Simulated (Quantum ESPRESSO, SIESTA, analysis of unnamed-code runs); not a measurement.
# H_P in BP (F-43m): levels and formation energies (SIESTA)

Question: at which Fermi levels does H_P in BP (F-43m) change its charge? Model: a cell of 54 host atoms with 1 P taken out and 1 H put in.

Method: SIESTA numerical-orbital DFT, PBEsol, DZP basis, PseudoDojo 0.4.1 potentials converted to PSML; charged supercells in a uniform background, point-charge correction with alignment at far sites, in SIESTA 5.4.2.

**1. Set-up**

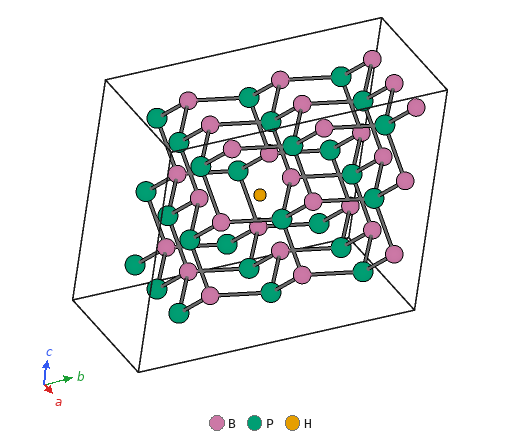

The starting structure, seen slightly off an axis (boron pink, phosphorus teal, hydrogen orange).

The cell holds 54 atoms: 27 B, 26 P and 1 H. Cell: a = 9.661 Å, b = 9.661 Å, c = 9.661 Å, α = 60.0°, β = 60.0°, γ = 60.0°. It derives from BP (space group F-43m). Nearest the centre at fractional (0.250, 0.583, 0.583): H10 at 0.00 Å, B35 at 1.97 Å, B33 at 1.97 Å, B29 at 1.97 Å, B17 at 1.97 Å, P46 at 3.22 Å, P28 at 3.22 Å, P4 at 3.22 Å.

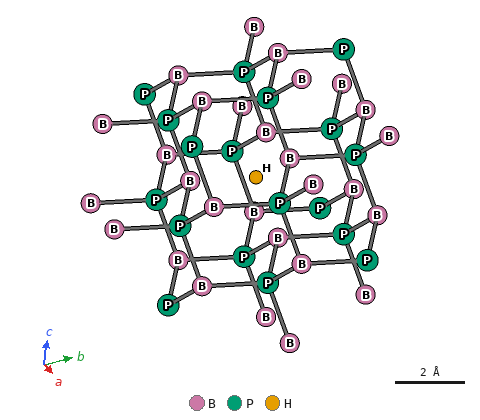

The atoms within 5 Å of the centre.

Structure file:

```xyz
54
Lattice="0.0000 6.8314 6.8314 6.8314 0.0000 6.8314 6.8314 6.8314 0.0000" Properties=species:S:1:pos:R:3 pbc="T T T"
B     0.0000    0.0000    0.0000
P     3.4157    3.4157    3.4157
B     2.2771    2.2771    0.0000
P     5.6928    5.6928    3.4157
B     4.5542    4.5542    0.0000
P     7.9699    7.9699    3.4157
B     2.2771    0.0000    2.2771
P     5.6928    3.4157    5.6928
B     4.5542    2.2771    2.2771
H     7.9699    5.6928    5.6928
B     6.8313    4.5542    2.2771
P    10.2470    7.9699    5.6928
B     4.5542    0.0000    4.5542
P     7.9699    3.4157    7.9699
B     6.8313    2.2771    4.5542
P    10.2470    5.6928    7.9699
B     9.1085    4.5542    4.5542
P    12.5242    7.9699    7.9699
B     0.0000    2.2771    2.2771
P     3.4157    5.6928    5.6928
B     2.2771    4.5542    2.2771
P     5.6928    7.9699    5.6928
B     4.5542    6.8313    2.2771
P     7.9699   10.2470    5.6928
B     2.2771    2.2771    4.5542
P     5.6928    5.6928    7.9699
B     4.5542    4.5542    4.5542
P     7.9699    7.9699    7.9699
B     6.8313    6.8313    4.5542
P    10.2470   10.2470    7.9699
B     4.5542    2.2771    6.8313
P     7.9699    5.6928   10.2470
B     6.8313    4.5542    6.8313
P    10.2470    7.9699   10.2470
B     9.1084    6.8313    6.8313
P    12.5242   10.2470   10.2470
B     0.0000    4.5542    4.5542
P     3.4157    7.9699    7.9699
B     2.2771    6.8313    4.5542
P     5.6928   10.2470    7.9699
B     4.5542    9.1085    4.5542
P     7.9699   12.5242    7.9699
B     2.2771    4.5542    6.8313
P     5.6928    7.9699   10.2470
B     4.5542    6.8313    6.8313
P     7.9699   10.2470   10.2470
B     6.8313    9.1084    6.8313
P    10.2470   12.5242   10.2470
B     4.5542    4.5542    9.1085
P     7.9699    7.9699   12.5242
B     6.8313    6.8313    9.1084
P    10.2470   10.2470   12.5242
B     9.1084    9.1084    9.1084
P    12.5242   12.5242   12.5242
```

Screening for the image-charge correction: ε∞ = 9.44, ε0 = 9.57, from a response run on this crystal (DFPT, PBEsol, Quantum ESPRESSO) at that run's own cell.

The cell's shortest repeat is 9.7 Å.

The primitive cell was relaxed at this level beforehand, to 23.61 Å³.

The defect-free supercell was relaxed beforehand, from displaced atoms: they ended at most 0.01 Å from the sites they started about, so the symmetric structure holds.

**2. Band edges**

Levels are counted from the valence top, which comes from the unit cell, dense mesh; the energy of the host comes from the defect-free supercell at the defects' own k-points, so that the host's part of the sampling error cancels.

File host.fdf:

```
SystemName                      BP
SystemLabel                     host
NumberOfSpecies                 2
NumberOfAtoms                   2
%block ChemicalSpeciesLabel
  1    5 B
  2   15 P
%endblock ChemicalSpeciesLabel
LatticeConstant                 1.0 Ang
%block LatticeVectors
    -0.000003000     2.277117000     2.277117000
     2.277117000    -0.000003000     2.277117000
     2.277117000     2.277117000    -0.000003000
%endblock LatticeVectors
AtomicCoordinatesFormat         Fractional
%block AtomicCoordinatesAndAtomicSpecies
    -0.000003733    -0.000003733    -0.000003733  1
     0.750003678     0.750003678     0.750003678  2
%endblock AtomicCoordinatesAndAtomicSpecies
%block kgrid.MonkhorstPack
   12   0   0  0.00
    0  12   0  0.00
    0   0  12  0.00
%endblock kgrid.MonkhorstPack
XC.Functional                   GGA
XC.Authors                      PBEsol
PAO.BasisSize                   DZP
PAO.EnergyShift                 0.005 Ry
Mesh.Cutoff                     300 Ry
OccupationFunction              FD
ElectronicTemperature           0.01 eV
MaxSCFIterations                150
SCF.MustConverge                true
SCF.Mixer.Method                Pulay
SCF.Mixer.Weight                0.2
SCF.Mixer.History               10
SCF.DM.Tolerance                1.0e-4
SCF.H.Tolerance                 1.0e-3 eV
WriteForces                     true
Charge.Mulliken                 end
```

On the command line:

```console
OMP_NUM_THREADS=1 siesta host.fdf > host.out
```

The log of the run:

```text
Version         : 5.4.2

                           ***********************
                           *  WELCOME TO SIESTA  *
                           ***********************

[...]
reinit: Reading from file host.fdf

reinit: -----------------------------------------------------------------------
reinit: System Name: BP
reinit: -----------------------------------------------------------------------
reinit: System Label: host
reinit: -----------------------------------------------------------------------

initatom: Reading input for the pseudopotentials and atomic orbitals ----------
Species number:   1 Atomic number:    5 Label: B
Species number:   2 Atomic number:   15 Label: P

[... pseudopotential checks and orbital generation ...]

prinput: Basis input

PAO.BasisType split

%block ChemicalSpeciesLabel
    1    5 B                       # Species index, atomic number, species label
    2   15 P                       # Species index, atomic number, species label
%endblock ChemicalSpeciesLabel

%block PAO.Basis                 # Define Basis set
# WARNING: This information might be incomplete!
[...]
(Free)E + p*V (eV/cell)     -268.8399
Target enthalpy (eV/cell)     -268.8331
[...]
siesta: Final energy (eV):
siesta:  Band Struct. =     -95.648576
siesta:       Kinetic =     123.568275
siesta:       Hartree =      16.654660
siesta:         Exch. =     -78.793636
siesta:         Corr. =     -10.728831
siesta:   Exch.-corr. =     -89.522468
siesta:  Ion-electron =    -151.401772
siesta:       Ion-ion =    -168.131831
siesta:         Total =    -268.833135
siesta:         Fermi =      -4.924779
[...]
siesta: Stress tensor (static) (eV/Ang**3):
siesta:     0.000284   -0.000013   -0.000013
siesta:    -0.000013    0.000284   -0.000013
siesta:    -0.000013   -0.000013    0.000284
[...]
siesta: Cell volume =         23.614942 Ang**3
[...]
siesta: Pressure (static):
siesta:                Solid            Molecule  Units
siesta:          -0.00000310         -0.00000195  Ry/Bohr**3
siesta:          -0.00028447         -0.00017932  eV/Ang**3
siesta:          -0.45577181         -0.28729665  kBar
[...]
mulliken: Qtot =        8.000

Mulliken Atomic Populations:
Atom #   charge [q] valence [e]  Species
     1    -0.480469    3.480469  B
     2     0.480469    4.519531  P
 Total     0.000000

Job completed
```

Wall time 21 s (1 MPI rank of Arm Neoverse V2, shared host); peak memory 0.19 GiB.

The gap at this level is 1.15 eV.

Test of the sampling: at one point at (¼, ¼, ¼) the host's energy lies 152 meV an atom above its value on the primitive cell's dense mesh, too far, so all defect runs take a 2×2×2 mesh.

[end of part 1 of 3]

[Logs are printed without paths, hosts, clocks, repeated set-up lines and the standing remarks that a program may print on its own settings, such as how far it seeks lower states.]

[Hosts, paths, dates, database ids (printed as entryN), source tags and the programs' standing remarks are cut or masked in the printed files.]

[For some hosts the program warned that the k-mesh of the response run may be too coarse for force constants and the static dielectric constant; such warnings are not shown here.]

[Charge tables in the logs are Mulliken or Hirshfeld populations, whose sizes and signs can differ; where basis functions stand at a vacancy, SIESTA counts their charge against the missing atom's valence.]

[In relaxation paths of CP2K, step 0 can be the structure after the first move, since the trajectory file begins there, and the last row can be the final structure solved once more.]

[This study's Quantum ESPRESSO runs used version 7.5.]
